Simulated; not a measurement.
# SiO2: relaxing the atoms, part 2 of 2

The task, for SiO2: 4 runs in a chain (relaxing the atoms).

DFT PBEsol, scalar-relativistic, plane waves, PAW. Earlier steps stand in the parts before.

## 3. Relaxing the atoms

Input file input.yaml:

```yaml
crystal:
  lattice:
    - [4.69494, 0.0, 0.0]
    - [-2.34747, 4.0659373, 0.0]
    - [0.0, 0.0, 5.4795]
  atoms:
    - { symbol: Si, position: [0.46973, 0.0, 0.6666666667] }
    - { symbol: Si, position: [0.0, 0.46973, 0.3333333333] }
    - { symbol: Si, position: [0.53027, 0.53027, 0.0] }
    - { symbol: O, position: [0.41354, 0.26758, 0.78558] }
    - { symbol: O, position: [0.73242, 0.14596, 0.4522466667] }
    - { symbol: O, position: [0.85404, 0.58646, 0.1189133333] }
    - { symbol: O, position: [0.26758, 0.41354, 0.21442] }
    - { symbol: O, position: [0.14596, 0.73242, 0.5477533333] }
    - { symbol: O, position: [0.58646, 0.85404, 0.8810866667] }
scf:
  occupations: { method: fixed }
output:
  forces: true
  stress: true
  eigenvalues: true
kpoints:
  mp_grid: { grid: [5, 5, 4] }
hamiltonian:
  xc: pbesol
relax:
  f_tol: 0.002
  max_steps: 80
```

The run is started by

```
$ dft run input.yaml --threads 4 --pin off --max-ram 16384MiB --backend cpu --events-out ev --progress --plain --runs-dir out
```

Standard output, shortened:

```text
Warning: output.stress: scf.convergence.dr2_threshold = 4e-9 eV (the default of a walk held to its f_tol) is looser than the 9e-10 eV advised for a printed stress (1e-10 eV for each atom of the cell: 9). What an SCF threshold leaves in a stress goes as its square root, and in the free [...]
Warning: RAYON_NUM_THREADS=4 ignored (pool sized by the plan → 4); use --threads N
[...]
Pseudopotentials: kind: paw
Pseudopotential: Si, paw, valence charge 4, recommended cutoff 420 eV (normal), Si.paw
Pseudopotential: O, paw, valence charge 6, recommended cutoff 420 eV (normal), O.paw
Functional definition: PBEsol
[...]
Crystal: 9 atoms, lattice volume = 104.600 Å³
Basis set: ecut = 420 eV, 2053 PW (Γ), exchange–correlation on 64×64×80 points (8 copies of the dense FFT grid, shifted against one another)
Bands: 33, of which v1, the nominal top of the filled ones, is band 24 counted from 1 (23 counted from 0)
Symmetry: 6 space group operations
Space group: P3221 (ITA 154), of the structure as read, at distance tolerance 4.7e-5 Å
[...]
--- Stress (GPa, compression-positive) ---
        5.182318       0.000000       0.000000
        0.000000       5.182318       0.000000
        0.000000      -0.000000       0.697106
  P = ⅓ Tr σ = 3.6872 GPa (36.872 kbar)
--- Band table (eV; the first three rows and the last of 17) ---
[...]
--- Relaxed structure (6 steps of the walk, 6 accepted, 0 SCFs on fresh bases) ---
  F+E_penalty+E_count = -5239.66994046 eV   max|allowed force component| = 1.993e-3 eV/Å
  atoms:
    - { symbol: Si, position: [0.45683224811854867, 1.516229483581275e-18, 0.6666666666666666] }
    - { symbol: Si, position: [0.0, 0.45683224811854867, 0.3333333333333333] }
    - { symbol: Si, position: [0.5431677518814513, 0.5431677518814513, 3.847870978583891e-19] }
    - { symbol: O, position: [0.4024652617510864, 0.2916437802236521, 0.7701883078298201] }
    - { symbol: O, position: [0.7083562197763478, 0.11082148152743422, 0.4368549744964868] }
    - { symbol: O, position: [0.8891785184725657, 0.5975347382489133, 0.10352164116315342] }
    - { symbol: O, position: [0.2916437802236521, 0.4024652617510863, 0.22981169217017994] }
    - { symbol: O, position: [0.11082148152743412, 0.7083562197763477, 0.5631450255035133] }
    - { symbol: O, position: [0.5975347382489136, 0.8891785184725657, 0.8964783588368467] }
```

Run time: 5.2 s. Hardware: 4 threads of Intel Xeon 6975P-C (Granite Rapids), shared host; peak memory 0.44 GiB.

Step by step:

| step | energy from step 1 (eV/cell) | largest force component (eV/Å) |
| --- | --- | --- |
| 1 | 0.0000 | 1.8260 |
| 2 | -0.2302 | 1.2830 |
| 3 | -0.5380 | 1.0910 |
| 4 | -0.6504 | 0.0776 |
| 5 | -0.6523 | 0.0067 |
| 6 | -0.6524 | 0.0020 |

Step 1 is the start.

## 4. Relaxing the atoms

Changes to input.yaml since step 3:

```diff
@@ -2,5 +2,5 @@
   lattice:
-    - [4.69494, 0.0, 0.0]
-    - [-2.34747, 4.0659373, 0.0]
-    - [0.0, 0.0, 5.4795]
+    - [4.69165, 0.0, 0.0]
+    - [-2.345825, 4.0630881, 0.0]
+    - [0.0, 0.0, 5.47826]
   atoms:
```

The run is started by

```
$ dft run input.yaml --threads 4 --pin off --max-ram 16384MiB --backend cpu --events-out ev --progress --plain --runs-dir out
```

Standard output, shortened:

```text
Warning: output.stress: scf.convergence.dr2_threshold = 4e-9 eV (the default of a walk held to its f_tol) is looser than the 9e-10 eV advised for a printed stress (1e-10 eV for each atom of the cell: 9). What an SCF threshold leaves in a stress goes as its square root, and in the free [...]
Warning: RAYON_NUM_THREADS=4 ignored (pool sized by the plan → 4); use --threads N
[...]
Pseudopotentials: kind: paw
Pseudopotential: Si, paw, valence charge 4, recommended cutoff 420 eV (normal), Si.paw
Pseudopotential: O, paw, valence charge 6, recommended cutoff 420 eV (normal), O.paw
Functional definition: PBEsol
[...]
Crystal: 9 atoms, lattice volume = 104.430 Å³
Basis set: ecut = 420 eV, 2053 PW (Γ), exchange–correlation on 64×64×80 points (8 copies of the dense FFT grid, shifted against one another)
Bands: 33, of which v1, the nominal top of the filled ones, is band 24 counted from 1 (23 counted from 0)
Symmetry: 6 space group operations
Space group: P3221 (ITA 154), of the structure as read, at distance tolerance 4.7e-5 Å
[...]
        5.280840       0.000000       0.000000
        0.000000       5.280840       0.000000
        0.000000       0.000000       0.754654
  P = ⅓ Tr σ = 3.7721 GPa (37.721 kbar)
--- Band table (eV; the first three rows and the last of 17) ---
[...]
--- Relaxed structure (7 steps of the walk, 7 accepted, 0 SCFs on fresh bases) ---
  F+E_penalty+E_count = -5239.66489157 eV   max|allowed force component| = 1.011e-4 eV/Å
  atoms:
    - { symbol: Si, position: [0.456614131813628, -1.0377185248150994e-20, 0.6666666666666665] }
    - { symbol: Si, position: [0.0, 0.456614131813628, 0.33333333333333326] }
    - { symbol: Si, position: [0.5433858681863721, 0.5433858681863722, 1.2740453146392165e-19] }
    - { symbol: O, position: [0.4023026347693105, 0.2919808865957775, 0.7699798963342895] }
    - { symbol: O, position: [0.7080191134042224, 0.11032174817353294, 0.43664656300095644] }
    - { symbol: O, position: [0.889678251826467, 0.5976973652306894, 0.10331322966762314] }
    - { symbol: O, position: [0.29198088659577753, 0.40230263476931044, 0.23002010366571013] }
    - { symbol: O, position: [0.11032174817353299, 0.7080191134042225, 0.5633534369990435] }
    - { symbol: O, position: [0.5976973652306896, 0.8896782518264672, 0.8966867703323771] }
```

Wall time 6.3 s (4 threads of Intel Xeon 6975P-C (Granite Rapids), shared host); peak memory 0.44 GiB.

Step by step:

```
step  E - E(step 1) (eV/cell)  largest force component (eV/Å)
   1                   0.0000                          1.8547
   2                  -0.2370                          1.3038
   3                  -0.5534                          1.1141
   4                  -0.6713                          0.0796
   5                  -0.6734                          0.0068
   6                  -0.6734                          0.0020
   7                  -0.6734                          0.0001
```

Step 1 is the start.

## 5. Relaxing the atoms

Changes to input.yaml since step 4:

```diff
@@ -2,5 +2,5 @@
   lattice:
-    - [4.69165, 0.0, 0.0]
-    - [-2.345825, 4.0630881, 0.0]
-    - [0.0, 0.0, 5.47826]
+    - [4.42348, 0.0, 0.0]
+    - [-2.21174, 3.8308461, 0.0]
+    - [0.0, 0.0, 4.95383]
   atoms:
@@ -21,2 +21,6 @@
   eigenvalues: true
+  write_density: true
+  write_potential: true
+  elf: true
+  volumetric_format: npy
 kpoints:
```

The run is started by

```
$ dft run input.yaml --threads 4 --pin off --max-ram 16384MiB --backend cpu --events-out ev --progress --plain --runs-dir out
```

Standard output, shortened:

```text
Warning: output.stress: scf.convergence.dr2_threshold = 4e-9 eV (the default of a walk held to its f_tol) is looser than the 9e-10 eV advised for a printed stress (1e-10 eV for each atom of the cell: 9). What an SCF threshold leaves in a stress goes as its square root, and in the free [...]
Warning: RAYON_NUM_THREADS=4 ignored (pool sized by the plan → 4); use --threads N
[...]
Pseudopotentials: kind: paw
Pseudopotential: Si, paw, valence charge 4, recommended cutoff 420 eV (normal), Si.paw
Pseudopotential: O, paw, valence charge 6, recommended cutoff 420 eV (normal), O.paw
Functional definition: PBEsol
[...]
Crystal: 9 atoms, lattice volume = 83.946 Å³
Basis set: ecut = 420 eV, 1631 PW (Γ), exchange–correlation on 60×60×72 points (8 copies of the dense FFT grid, shifted against one another)
Bands: 33, of which v1, the nominal top of the filled ones, is band 24 counted from 1 (23 counted from 0)
Symmetry: 6 space group operations
Space group: P3221 (ITA 154), of the structure as read, at distance tolerance 4.4e-5 Å
[...]
       21.822330       0.000000       0.000000
        0.000000      21.822330      -0.000000
        0.000000       0.000000      30.856457
  P = ⅓ Tr σ = 24.8337 GPa (248.337 kbar)
--- Band table (eV; the first three rows and the last of 17) ---
[...]
--- Relaxed structure (8 steps of the walk, 8 accepted, 0 SCFs on fresh bases) ---
  F+E_penalty+E_count = -5238.10011814 eV   max|allowed force component| = 1.216e-3 eV/Å
  atoms:
    - { symbol: Si, position: [0.42719252824016024, 4.779876209647361e-19, 0.6666666666666665] }
    - { symbol: Si, position: [-2.7755575615628914e-17, 0.42719252824016024, 0.33333333333333326] }
    - { symbol: Si, position: [0.5728074717598397, 0.5728074717598395, 1.422693344811442e-18] }
    - { symbol: O, position: [0.37542621564695233, 0.3204099582935237, 0.7478831130785591] }
    - { symbol: O, position: [0.6795900417064762, 0.055016257353428556, 0.4145497797452259] }
    - { symbol: O, position: [0.9449837426465717, 0.6245737843530478, 0.08121644641189249] }
    - { symbol: O, position: [0.3204099582935237, 0.3754262156469523, 0.2521168869214409] }
    - { symbol: O, position: [0.05501625735342852, 0.6795900417064762, 0.585450220254774] }
    - { symbol: O, position: [0.6245737843530477, 0.9449837426465716, 0.9187835535881074] }
```

Wall time 6.5 s (4 threads of Intel Xeon 6975P-C (Granite Rapids), shared host); peak memory 0.4 GiB.

Step by step:

| step | energy from step 1 (eV/cell) | largest force component (eV/Å) |
| --- | --- | --- |
| 1 | 0.0000 | 5.0397 |
| 2 | -1.6383 | 4.3237 |
| 3 | -5.3763 | 4.3663 |
| 4 | -6.7419 | 0.6645 |
| 5 | -6.8023 | 0.2634 |
| 6 | -6.8233 | 0.0713 |
| 7 | -6.8256 | 0.0072 |
| 8 | -6.8256 | 0.0012 |

Step 1 is the start.

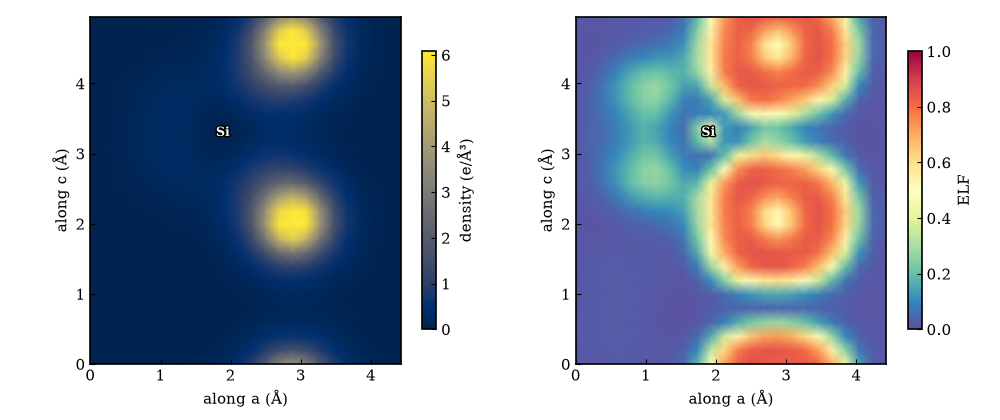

Density (left) and ELF (right) in a lattice plane of the grid's cell (edges 4.42 and 4.95 Å, at 0.000 of the third edge), which holds Si. Only atoms in the plane are labelled; the density scale stops at 6.08 e/Å³. Both are smooth fields of the valence electrons: close to the nuclei they are not physical.

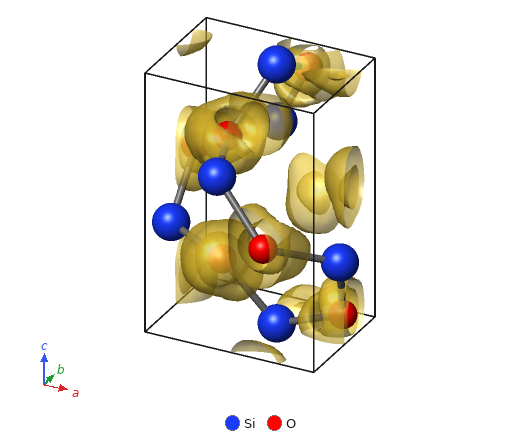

Surface of ELF = 0.80, drawn in one cell.

The highest ELF values outside the cores: 0.87 beside O, off the lines to its neighbours, 0.6 Å from O; 0.86 on the O–Si line, 0.7 Å from O.

## 6. The runs side by side

The summary covers parts 1 to 2.

| step | volume (Å³/atom) | pressure (GPa) | energy above the lowest (meV/atom) | gap on the mesh (eV) | time |
| --- | --- | --- | --- | --- | --- |
| 2 | 12.44 | 1.1 | 0.0 | 5.81 | 6.5 s |
| 3 | 11.62 | 3.7 | 17.8 | 5.99 | 5.2 s |
| 4 | 11.60 | 3.8 | 18.4 | 5.99 | 6.3 s |
| 5 | 9.33 | 24.8 | 192.2 | 6.56 | 6.5 s |

In words: The values hold for the settings typed; their convergence was not tested in this session.
